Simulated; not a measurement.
## Single-point calculation of Hf₈Si₇PO₃₂ (part 1 of 2)

Hf₈Si₇PO₃₂ (defect cell, 48 atoms in the cell), computed with DFT, PBE, plane waves, PAW, spin-polarised.

The structure derives from an entry of the Crystallography Open Database.

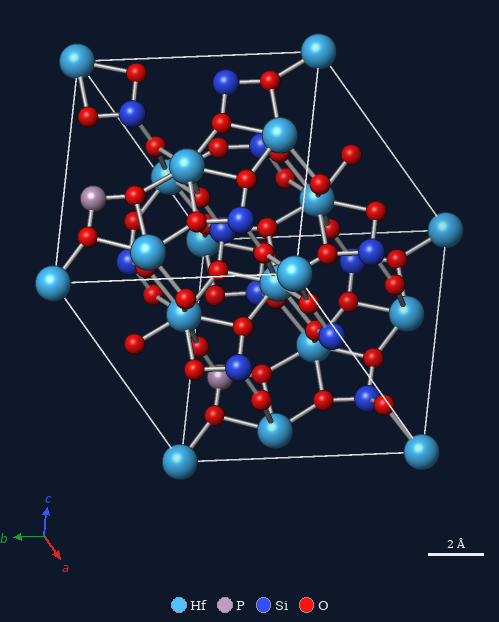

Figure 1. The structure (ball-and-stick view of the cell of the calculation, seen at an oblique angle). An atom can appear more than once, as a periodic image.

Input
```yaml
crystal:
  lattice:
    - [0.0, 6.6454904175, -6.014447552]
    - [-6.6454904175, 0.0, 6.014447552]
    - [6.6454904175, 0.0, 6.014447552]
  atoms:
    - { symbol: Hf, position: [0.5, 0.375, 0.375] }
    - { symbol: Hf, position: [0.0, 0.127695376, 0.627695376] }
    - { symbol: Hf, position: [0.5, 0.875, 0.875] }
    - { symbol: Hf, position: [0.0, 0.622304624, 0.122304624] }
    - { symbol: Hf, position: [0.5047687016, 0.250981372, 0.750981372] }
    - { symbol: Hf, position: [0.0, 0.0037873297, -0.000981372] }
    - { symbol: Hf, position: [0.4952312984, 0.7462126703, 0.2462126703] }
    - { symbol: Hf, position: [0.0, 0.499018628, 0.5037873297] }
    - { symbol: P, position: [1.0, 0.875, 0.375], spin: 0.2 }
    - { symbol: Si, position: [0.5, 0.625, 0.625] }
    - { symbol: Si, position: [1.0, 0.375, 0.875] }
    - { symbol: Si, position: [0.5, 0.125, 0.125] }
    - { symbol: Si, position: [0.5007388174, -0.0010071618, 0.4989928382] }
    - { symbol: Si, position: [0.0, 0.7510071618, 0.7517459793] }
    - { symbol: Si, position: [0.4992611826, 0.4982540207, -0.0017459793] }
    - { symbol: Si, position: [0.0, 0.2517459793, 0.2510071618] }
    - { symbol: O, position: [0.3135119298, 0.8169218734, 0.3169218734] }
    - { symbol: O, position: [0.8164586962, 0.5675384416, 0.5695376451] }
    - { symbol: O, position: [0.3166615507, 0.314858143, 0.814858143] }
    - { symbol: O, position: [0.8164586962, 0.0695376451, 0.0675384416] }
    - { symbol: O, position: [0.0, 0.7024861286, 0.3805433853], spin: 0.2 }
    - { symbol: O, position: [0.4993975177, 0.4417927486, 0.6258709658] }
    - { symbol: O, position: [0.0, 0.1928379171, 0.875460752] }
    - { symbol: O, position: [0.5006024823, 0.9423952308, 0.126473448] }
    - { symbol: O, position: [0.1835413038, 0.2530789489, 0.2510797454] }
    - { symbol: O, position: [0.6833384493, -0.0018034076, 0.4981965924] }
    - { symbol: O, position: [0.1835413038, 0.7510797454, 0.7530789489] }
    - { symbol: O, position: [0.6864880702, 0.5034099436, 0.0034099436] }
    - { symbol: O, position: [0.0, 0.8805433853, 0.2024861286], spin: 0.2 }
    - { symbol: O, position: [0.5006024823, 0.626473448, 0.4423952308] }
    - { symbol: O, position: [1.0, 0.375460752, 0.6928379171] }
    - { symbol: O, position: [0.4993975177, 0.1258709658, 0.9417927486] }
    - { symbol: O, position: [0.1780572567, 0.0475138714, 0.5475138714], spin: 0.2 }
    - { symbol: O, position: [0.6840782172, 0.8076047692, 0.8082072514] }
    - { symbol: O, position: [0.182622835, 0.5571620829, 0.0571620829] }
    - { symbol: O, position: [0.6840782172, 0.3082072514, 0.3076047692] }
    - { symbol: O, position: [1.0, 0.2465900564, 0.4330781266] }
    - { symbol: O, position: [0.5019992035, 0.9989202546, 0.6824615584] }
    - { symbol: O, position: [1.0, 0.7518034076, 0.935141857] }
    - { symbol: O, position: [0.4980007965, 0.4969210511, 0.1804623549] }
    - { symbol: O, position: [0.8219427433, 0.8694566147, 0.3694566147], spin: 0.2 }
    - { symbol: O, position: [0.3159217828, 0.6241290342, 0.623526552] }
    - { symbol: O, position: [0.817377165, 0.374539248, 0.874539248] }
    - { symbol: O, position: [0.3159217828, 0.123526552, 0.1241290342] }
    - { symbol: O, position: [0.5019992035, 0.1824615584, 0.4989202546] }
    - { symbol: O, position: [0.0, 0.9330781266, 0.7465900564] }
    - { symbol: O, position: [0.4980007965, 0.6804623549, 0.9969210511] }
    - { symbol: O, position: [0.0, 0.435141857, 0.2518034076] }
  host:
    lattice:
      - [-3.3227452087, 3.3227452087, 3.007223776]
      - [3.3227452087, -3.3227452087, 3.007223776]
      - [3.3227452087, 3.3227452087, -3.007223776]
    atoms:
      - { symbol: Hf, position: [0.75, 0.25, 0.5] }
      - { symbol: Hf, position: [0.0, 0.0, 0.0] }
      - { symbol: Si, position: [0.25, 0.75, 0.5] }
      - { symbol: Si, position: [0.5, 0.5, 0.0] }
      - { symbol: O, position: [0.1347369476, 0.3189317719, 0.8158051757] }
      - { symbol: O, position: [0.0689317719, 0.7531265962, 0.6841948243] }
      - { symbol: O, position: [0.5031265962, 0.3189317719, 0.1841948243] }
      - { symbol: O, position: [0.0689317719, 0.3847369476, 0.3158051757] }
      - { symbol: O, position: [0.6152630524, 0.9310682281, 0.6841948243] }
      - { symbol: O, position: [0.6810682281, 0.8652630524, 0.1841948243] }
      - { symbol: O, position: [0.2468734038, 0.9310682281, 0.3158051757] }
      - { symbol: O, position: [0.6810682281, 0.4968734038, 0.8158051757] }
basis:
  ecutwfc: 420
  xc_grid: 2
kpoints:
  mp_grid: { grid: [2, 2, 2], shift: [0.5, 0.5, 0.5] }
hamiltonian:
  xc: pbe
scf:
  occupations: { method: gaussian, width: 0.01 }
  mixing: { algorithm: anderson, beta: 0.9, preconditioner: none }
output:
  forces: true
  eigenvalues: true
magnetization:
  spin_polarized: true
```

Run as:
```bash
dft run input.yaml --threads 4 --pin off --max-ram 10240MiB --backend cpu --events-out ev --progress --plain --runs-dir out
```

Output
```
Engine: dft, x86_64-unknown-linux-gnu
Pseudopotentials: kind: paw
Pseudopotential: Hf, paw, valence charge 26, recommended cutoff 420 eV (normal), Hf.paw
Pseudopotential: P, paw, valence charge 5, recommended cutoff 420 eV (normal), P.paw
Pseudopotential: Si, paw, valence charge 4, recommended cutoff 420 eV (normal), Si.paw
Pseudopotential: O, paw, valence charge 6, recommended cutoff 420 eV (normal), O.paw
Functional definition: PBE
  parameter kappa = 0.804
  parameter beta = 0.06672455060314922
  exchange = pbe_x(kappa = kappa, mu = beta*pi^2/3)
  correlation = pbe_c(beta = beta)
Crystal: 48 atoms, lattice volume = 531.227 Å³
Basis set: ecut = 420 eV, 10349 PW (Γ), exchange–correlation on 120×120×120 points (8 copies of the dense FFT grid, shifted against one another)
Bands: 265, of which v1, the nominal top of the filled ones, is band 217 counted from 1 (216 counted from 0)
Symmetry: 8 space group operations
Space group: I-42m (ITA 121), of the structure as read, at distance tolerance 8.1e-5 Å
Magnetic group: BNS 121.327 (UNI 987), of the structure as read, at distance tolerance 8.1e-5 Å
k-points: 3 of 8 (time reversal used)
Non-local potential: Hf, projectors of the file, l = 0: 3, l = 1: 2, l = 2: 2, l = 3: 3
Non-local potential: P, projectors of the file, l = 0: 2, l = 1: 2, l = 2: 2
Non-local potential: Si, projectors of the file, l = 0: 2, l = 1: 2, l = 2: 2
Non-local potential: O, projectors of the file, l = 0: 2, l = 1: 2, l = 2: 1
PAW form: soft (Blöchl's): semilocal exchange-correlation on the pseudo side does not see the compensation charge
PAW one-centre angular grid: Hf, 590 points (default); XC on 64 Gauss nodes
PAW one-centre angular grid: P, 110 points (default); XC on 64 Gauss nodes
PAW one-centre angular grid: Si, 110 points (default); XC on 64 Gauss nodes
PAW one-centre angular grid: O, 110 points (default); XC on 64 Gauss nodes
Initial density: superposition of atomic densities (chi_scale 0.1, normalization cell, long waves kept (reshape's long-wave potential 0.09 eV rms))
Starting moments: Σ|m| = 1 μB on 5 of 48 sites
Initial wavefunctions: pseudopotential atomic-orbital guess
Functional: x = pbe(κ = 0.804, μ = 0.2195149727645171), c = pbe(β = 0.06672455060314922)
SCF iter   1: F=—  HF=-149231.162465 eV  |F-HF|=—  |Δ(HF+E_count)|=         —  Δρ=5.90e-2 (↑5.90e-2 ↓5.60e-2)  dr2=1.45e2  dr2_m=1.25e-1  M=0.000 μB ∫|m|=0.140 μB  β_m=0.90  ethr=3.10e-3  ⟨swp⟩=6.0  Hψ=5242  notcnv=0  defer=170
Mixer restart at iter 1: flushing history
SCF iter   2: F=—  HF=-149313.252821 eV  |F-HF|=—  |Δ(HF+E_count)|=    8.21e1  Δρ=1.31e-1 (↑1.31e-1 ↓1.27e-1)  dr2=8.50e2  dr2_m=1.19e-1  M=0.815 μB ∫|m|=0.838 μB  β_m=1.00  ethr=3.10e-3  ⟨swp⟩=11.0  Hψ=8705  notcnv=0  defer=268  κ⁻¹=1.0e0(r=1)
SCF iter   3: F=—  HF=-149218.930618 eV  |F-HF|=—  |Δ(HF+E_count)|=    9.43e1  Δρ=2.77e-2 (↑2.77e-2 ↓2.64e-2)  dr2=3.47e1  dr2_m=1.45e-2  M=-0.096 μB ∫|m|=0.139 μB  β_m=1.00  ethr=3.10e-3  ⟨swp⟩=6.2  Hψ=4314  notcnv=0  defer=236  κ⁻¹=1.0e-1(r=2)
SCF iter   4: F=—  HF=-149203.137463 eV  |F-HF|=—  |Δ(HF+E_count)|=    1.58e1  Δρ=1.16e-2 (↑1.16e-2 ↓1.13e-2)  dr2=3.23e0  dr2_m=7.45e-3  M=-0.115 μB ∫|m|=0.144 μB  β_m=0.90  ethr=3.10e-3  ⟨swp⟩=4.7  Hψ=3230  notcnv=0  defer=248  κ⁻¹=1.7e-2(r=3)
SCF iter   5: F=—  HF=-149202.840573 eV  |F-HF|=—  |Δ(HF+E_count)|=   2.97e-1  Δρ=8.49e-3 (↑7.81e-3 ↓8.49e-3)  dr2=3.03e0  dr2_m=8.05e-3  M=-0.254 μB ∫|m|=0.275 μB  β_m=0.90  ethr=7.47e-4  ⟨swp⟩=5.0  Hψ=3414  notcnv=0  defer=245  κ⁻¹=4.7e-3(r=4)
SCF iter   6: F=—  HF=-149202.603628 eV  |F-HF|=—  |Δ(HF+E_count)|=   2.37e-1  Δρ=4.92e-3 (↑4.92e-3 ↓4.92e-3)  dr2=1.08e0  dr2_m=1.75e-3  M=0.000 μB ∫|m|=0.044 μB  β_m=0.90  ethr=6.99e-4  ⟨swp⟩=4.3  Hψ=2477  notcnv=0  defer=252  κ⁻¹=2.7e-3(r=5)
SCF iter   7: F=—  HF=-149202.343085 eV  |F-HF|=—  |Δ(HF+E_count)|=   2.61e-1  Δρ=3.41e-3 (↑3.41e-3 ↓2.81e-3)  dr2=5.10e-1  dr2_m=3.76e-3  M=-0.424 μB ∫|m|=0.429 μB  β_m=0.90  ethr=2.48e-4  ⟨swp⟩=4.0  Hψ=2967  notcnv=0  defer=250  κ⁻¹=1.0e-3(r=6)
SCF iter   8: F=—  HF=-149202.352828 eV  |F-HF|=—  |Δ(HF+E_count)|=   9.74e-3  Δρ=2.79e-3 (↑2.79e-3 ↓2.72e-3)  dr2=2.75e-1  dr2_m=1.80e-3  M=-0.008 μB ∫|m|=0.060 μB  β_m=1.00  ethr=1.18e-4  ⟨swp⟩=5.5  Hψ=2651  notcnv=0  defer=238  κ⁻¹=3.2e-4(r=7)
SCF iter   9: F=—  HF=-149202.304489 eV  |F-HF|=—  |Δ(HF+E_count)|=   4.83e-2  Δρ=1.59e-3 (↑1.09e-3 ↓1.59e-3)  dr2=5.03e-2  dr2_m=3.45e-3  M=-0.499 μB ∫|m|=0.509 μB  β_m=0.90  ethr=6.36e-5  ⟨swp⟩=3.5  Hψ=2632  notcnv=0  defer=238  κ⁻¹=6.2e-5(r=7)
SCF iter  10: F=—  HF=-149202.301388 eV  |F-HF|=—  |Δ(HF+E_count)|=   3.10e-3  Δρ=1.03e-3 (↑7.54e-4 ↓1.03e-3)  dr2=2.97e-2  dr2_m=1.10e-3  M=-0.500 μB ∫|m|=0.523 μB  β_m=1.00  ethr=1.16e-5  ⟨swp⟩=4.3  Hψ=1729  notcnv=0  defer=236  κ⁻¹=1.8e-4(r=7)
SCF iter  11: F=—  HF=-149202.297966 eV  |F-HF|=—  |Δ(HF+E_count)|=   3.42e-3  Δρ=6.11e-4 (↑5.49e-4 ↓6.11e-4)  dr2=1.32e-2  dr2_m=1.17e-4  M=-0.500 μB ∫|m|=0.541 μB  β_m=1.00  ethr=6.86e-6  ⟨swp⟩=3.2  Hψ=1859  notcnv=0  defer=237  κ⁻¹=4.8e-4(r=7)
SCF iter  12: F=—  HF=-149202.295433 eV  |F-HF|=—  |Δ(HF+E_count)|=   2.53e-3  Δρ=6.20e-4 (↑6.14e-4 ↓6.20e-4)  dr2=1.17e-2  dr2_m=5.46e-4  M=-0.660 μB ∫|m|=0.708 μB  β_m=1.00  ethr=3.06e-6  ⟨swp⟩=4.2  Hψ=2974  notcnv=0  defer=236  κ⁻¹=5.1e-4(r=7)
SCF iter  13: F=—  HF=-149202.295144 eV  |F-HF|=—  |Δ(HF+E_count)|=   2.89e-4  Δρ=2.93e-4 (↑2.93e-4 ↓2.58e-4)  dr2=2.73e-3  dr2_m=7.10e-5  M=-0.511 μB ∫|m|=0.569 μB  β_m=1.00  ethr=2.70e-6  ⟨swp⟩=2.0  Hψ=1729  notcnv=0  defer=236  κ⁻¹=2.6e-4(r=7)
SCF iter  14: F=—  HF=-149202.294971 eV  |F-HF|=—  |Δ(HF+E_count)|=   1.73e-4  Δρ=1.82e-4 (↑1.82e-4 ↓1.22e-4)  dr2=1.01e-3  dr2_m=1.61e-5  M=-0.534 μB ∫|m|=0.591 μB  β_m=1.00  ethr=6.30e-7  ⟨swp⟩=1.2  Hψ=1591  notcnv=0  defer=236  κ⁻¹=2.1e-4(r=7)
SCF iter  15: F=—  HF=-149202.294949 eV  |F-HF|=—  |Δ(HF+E_count)|=   2.18e-5  Δρ=2.30e-4 (↑1.54e-4 ↓2.30e-4)  dr2=3.35e-4  dr2_m=1.47e-4  M=-0.609 μB ∫|m|=0.662 μB  β_m=1.00  ethr=2.32e-7  ⟨swp⟩=1.5  Hψ=1596  notcnv=0  defer=236  κ⁻¹=1.3e-4(r=7)
SCF iter  16: F=—  HF=-149202.295139 eV  |F-HF|=—  |Δ(HF+E_count)|=   1.90e-4  Δρ=5.39e-4 (↑3.48e-4 ↓5.39e-4)  dr2=3.88e-3  dr2_m=5.87e-4  M=-0.682 μB ∫|m|=0.732 μB  β_m=1.00  ethr=7.74e-8  ⟨swp⟩=1.7  Hψ=1640  notcnv=0  defer=236  κ⁻¹=2.8e-5(r=7)
SCF iter  17: F=—  HF=-149202.295214 eV  |F-HF|=—  |Δ(HF+E_count)|=   7.50e-5  Δρ=6.55e-4 (↑4.28e-4 ↓6.55e-4)  dr2=6.08e-3  dr2_m=8.45e-4  M=-0.704 μB ∫|m|=0.752 μB  β_m=1.00  ethr=7.74e-8  ⟨swp⟩=1.2  Hψ=1592  notcnv=0  defer=236  κ⁻¹=4.1e-6(r=7)
SCF iter  18: F=—  HF=-149202.295211 eV  |F-HF|=—  |Δ(HF+E_count)|=   3.24e-6  Δρ=6.53e-4 (↑4.23e-4 ↓6.53e-4)  dr2=6.05e-3  dr2_m=8.42e-4  M=-0.703 μB ∫|m|=0.752 μB  β_m=1.00  ethr=7.74e-8  ⟨swp⟩=1.3  Hψ=1592  notcnv=0  defer=236  κ⁻¹=4.5e-6(r=7)
SCF iter  19: F=—  HF=-149202.295135 eV  |F-HF|=—  |Δ(HF+E_count)|=   7.65e-5  Δρ=4.82e-4 (↑3.09e-4 ↓4.82e-4)  dr2=3.14e-3  dr2_m=4.73e-4  M=-0.676 μB ∫|m|=0.726 μB  β_m=1.00  ethr=7.74e-8  ⟨swp⟩=1.5  Hψ=1698  notcnv=0  defer=236  κ⁻¹=1.2e-5(r=7)
SCF iter  20: F=—  HF=-149202.295043 eV  |F-HF|=—  |Δ(HF+E_count)|=   9.16e-5  Δρ=2.72e-4 (↑1.61e-4 ↓2.72e-4)  dr2=7.13e-4  dr2_m=1.67e-4  M=-0.631 μB ∫|m|=0.685 μB  β_m=1.00  ethr=7.74e-8  ⟨swp⟩=2.0  Hψ=1749  notcnv=0  defer=236  κ⁻¹=1.8e-5(r=7)
SCF iter  21: F=—  HF=-149202.295354 eV  |F-HF|=—  |Δ(HF+E_count)|=   3.10e-4  Δρ=6.52e-4 (↑4.50e-4 ↓6.52e-4)  dr2=7.02e-3  dr2_m=7.90e-4  M=-0.730 μB ∫|m|=0.780 μB  β_m=1.00  ethr=7.74e-8  ⟨swp⟩=2.0  Hψ=2777  notcnv=0  defer=236  κ⁻¹=2.8e-5(r=7)
SCF iter  22: F=—  HF=-149202.295122 eV  |F-HF|=—  |Δ(HF+E_count)|=   2.32e-4  Δρ=1.37e-4 (↑1.01e-4 ↓1.37e-4)  dr2=3.13e-4  dr2_m=3.34e-5  M=-0.644 μB ∫|m|=0.702 μB  β_m=1.00  ethr=7.74e-8  ⟨swp⟩=2.2  Hψ=2914  notcnv=0  defer=236  κ⁻¹=5.6e-5(r=7)
SCF iter  23: F=—  HF=-149202.295104 eV  |F-HF|=—  |Δ(HF+E_count)|=   1.73e-5  Δρ=3.50e-5 (↑3.21e-5 ↓3.50e-5)  dr2=3.20e-5  dr2_m=2.14e-6  M=-0.631 μB ∫|m|=0.692 μB  β_m=1.00  ethr=7.24e-8  ⟨swp⟩=1.5  Hψ=1594  notcnv=0  defer=236  κ⁻¹=4.9e-5(r=7)
SCF iter  24: F=—  HF=-149202.295168 eV  |F-HF|=—  |Δ(HF+E_count)|=   6.38e-5  Δρ=1.93e-5 (↑1.49e-5 ↓1.93e-5)  dr2=8.01e-6  dr2_m=5.93e-7  M=-0.625 μB ∫|m|=0.687 μB  β_m=1.00  ethr=7.40e-9  ⟨swp⟩=1.5  Hψ=1597  notcnv=0  defer=236  κ⁻¹=8.1e-5(r=7)
SCF iter  25: F=—  HF=-149202.295168 eV  |F-HF|=—  |Δ(HF+E_count)|=   2.25e-7  Δρ=2.81e-5 (↑1.91e-5 ↓2.81e-5)  dr2=1.36e-5  dr2_m=1.44e-6  M=-0.616 μB ∫|m|=0.679 μB  β_m=1.00  ethr=1.85e-9  ⟨swp⟩=2.2  Hψ=2384  notcnv=0  defer=236  κ⁻¹=3.4e-5(r=7)
SCF iter  26: F=—  HF=-149202.295168 eV  |F-HF|=—  |Δ(HF+E_count)|=   6.52e-7  Δρ=1.45e-6 (↑1.10e-6 ↓1.45e-6)  dr2=4.47e-8  dr2_m=2.04e-9  M=-0.621 μB ∫|m|=0.683 μB  β_m=1.00  ethr=1.85e-9  ⟨swp⟩=1.8  Hψ=1786  notcnv=0  defer=236  κ⁻¹=1.9e-5(r=7)
SCF iter  27: F=—  HF=-149202.295168 eV  |F-HF|=—  |Δ(HF+E_count)|=   7.45e-9  Δρ=2.60e-6 (↑1.85e-6 ↓2.60e-6)  dr2=1.08e-7  dr2_m=1.32e-8  M=-0.621 μB ∫|m|=0.683 μB  β_m=1.00  ethr=1.03e-11  ⟨swp⟩=2.7  Hψ=2919  notcnv=0  defer=236  κ⁻¹=4.0e-6(r=7)
iter 28 did not close the SCF: its close was put off for a magnetic moment that had not settled (scf_convergence_deferred on its scf_iter line)
SCF iter  28: F=-149202.295168 eV  HF=-149202.295168 eV  |F-HF|=1.02e-8  |Δ(HF+E_count)|=   2.62e-9  Δρ=8.58e-7 (↑5.93e-7 ↓8.58e-7)  dr2=1.36e-8  dr2_m=1.34e-9  M=-0.621 μB ∫|m|=0.683 μB  β_m=1.00  ethr=1.03e-11  ⟨swp⟩=14.3  Hψ=9270  notcnv=0  κ⁻¹=6.9e-7(r=7)
iter 29 did not close the SCF: its close was put off for a magnetic moment that had not settled (scf_convergence_deferred on its scf_iter line)
SCF iter  29: F=-149202.295168 eV  HF=-149202.295168 eV  |F-HF|=7.51e-9  |Δ(HF+E_count)|=  5.82e-10  Δρ=8.24e-7 (↑5.84e-7 ↓8.24e-7)  dr2=1.12e-8  dr2_m=1.30e-9  M=-0.621 μB ∫|m|=0.683 μB  β_m=1.00  ethr=3.15e-12  ⟨swp⟩=2.2  Hψ=3475  notcnv=0  κ⁻¹=2.6e-6(r=7)
iter 30 did not close the SCF: its close was put off for a magnetic moment that had not settled (scf_convergence_deferred on its scf_iter line)
SCF iter  30: F=-149202.295168 eV  HF=-149202.295168 eV  |F-HF|=2.79e-9  |Δ(HF+E_count)|=  2.91e-10  Δρ=4.98e-7 (↑3.38e-7 ↓4.98e-7)  dr2=3.97e-9  dr2_m=4.47e-10  M=-0.621 μB ∫|m|=0.683 μB  β_m=1.00  ethr=2.59e-12  ⟨swp⟩=1.2  Hψ=3295  notcnv=0  κ⁻¹=5.7e-6(r=7)
SCF iter  31: F=-149202.295168 eV  HF=-149202.295168 eV  |F-HF|=2.33e-10  |Δ(HF+E_count)|=  1.16e-10  Δρ=1.05e-7 (↑7.79e-8 ↓1.05e-7)  dr2=2.37e-10  dr2_m=1.70e-11  M=-0.621 μB ∫|m|=0.683 μB  ethr=1.00e-12  ⟨swp⟩=1.0  Hψ=3204  notcnv=0
SCF 1 converged in 31 iterations: F = -149202.295168 eV  dr2 = 2.37e-10
  greatest PAW one-centre occupation: 0.999 electrons in one spin orbital (limit 2), on the Hf atom at site 2 (counted from 0), in its partial waves of l = 0
```

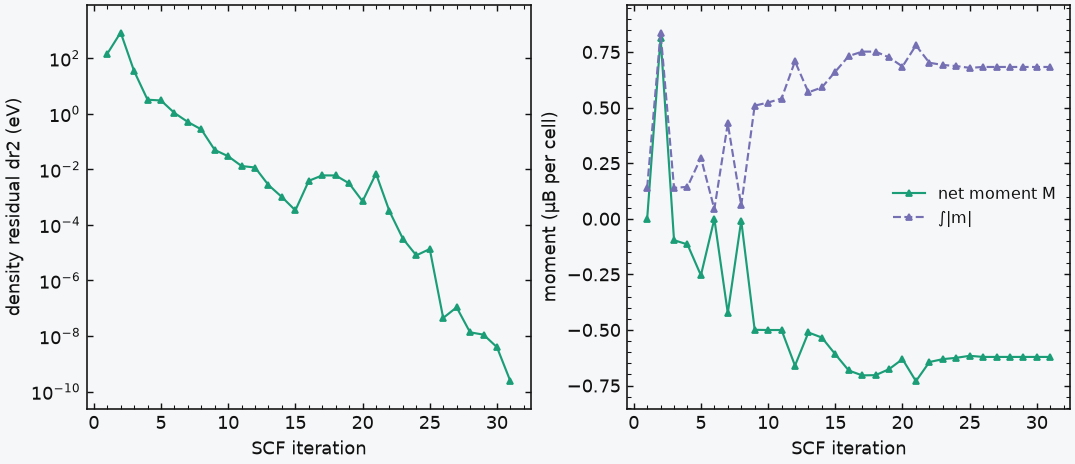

Figure 2. Convergence of the self-consistent field: density residual dr2 and magnetic moment against the SCF iteration. The residual falls unevenly and jumps up by a factor of two or more 4 times on the way down. The net moment goes from 0.0 to −0.6 μB per cell, with excursions between −0.7 and 0.8 on the way.

```
this state was not tested for a lower state beside it, because the mixer in use, unlike msr1, does not test its closes by its own steps (another_mixer; see scf.mixing.algorithm and scf.lower_state_search)
SCF converged after 31 iterations
Magnetization: -0.6211 μB (216.1895 up, 216.8105 down)
Absolute magnetization: 0.6909 μB (∫|ρ↑−ρ↓|, with the PAW one-centre terms)
Spin contamination: 0.0004 ħ² per cell (⟨S²⟩ above its minimum at these occupations)
```

A run of the calculation behind this (48 atoms in its input) took 3.1 min of wall time on 4 threads of Intel Xeon Platinum 8259CL (Skylake/Cascade Lake), with a peak memory of 3.1 GiB. The machine was shared, so the time is rough. The program was a development build.
